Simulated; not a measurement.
# Counting the atoms in a cell of NaF

NaF, cubic, space group Fm3̄m (No. 225), a = 4.629 Å. The picture shows the structure after relaxing cell and atoms with PBEsol.

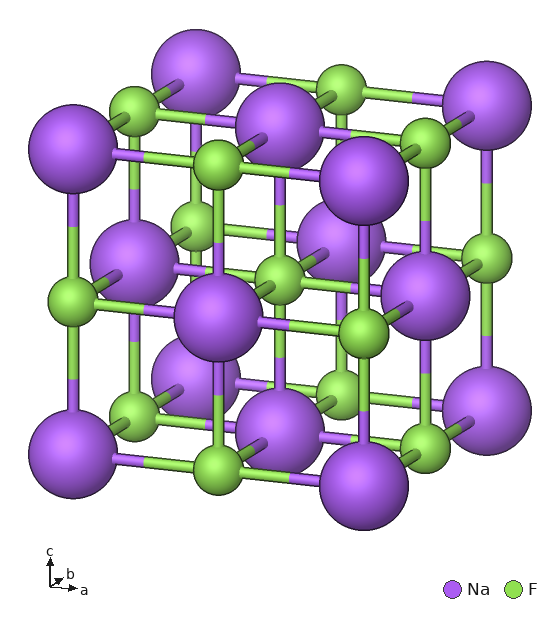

An atom on a face belongs half to this cell, one on an edge a quarter and one at a corner an eighth, since the neighbouring cells share it. That gives:

| element | place | drawn | share of each | atoms |
| --- | --- | --- | --- | --- |
| Na | at a corner | 8 | 1/8 | 1 |
| Na | on a face | 6 | 1/2 | 3 |
| F | on an edge | 12 | 1/4 | 3 |
| F | inside | 1 | 1 | 1 |

So the cell holds 4 Na and 4 F, which is four formula units of NaF.

Its volume is 99.17 Å³ and the atoms in it weigh 167.95 u, so the density is 167.95 × 1.6605 / 99.17 = 2.81 g/cm³.

The run (cell relaxation, PBEsol, NaF, 2 atoms, k-mesh 10×10×10, cutoff 420 eV) took 2.5 s on 2 threads of AMD EPYC 9R14 (Zen 4), shared host.
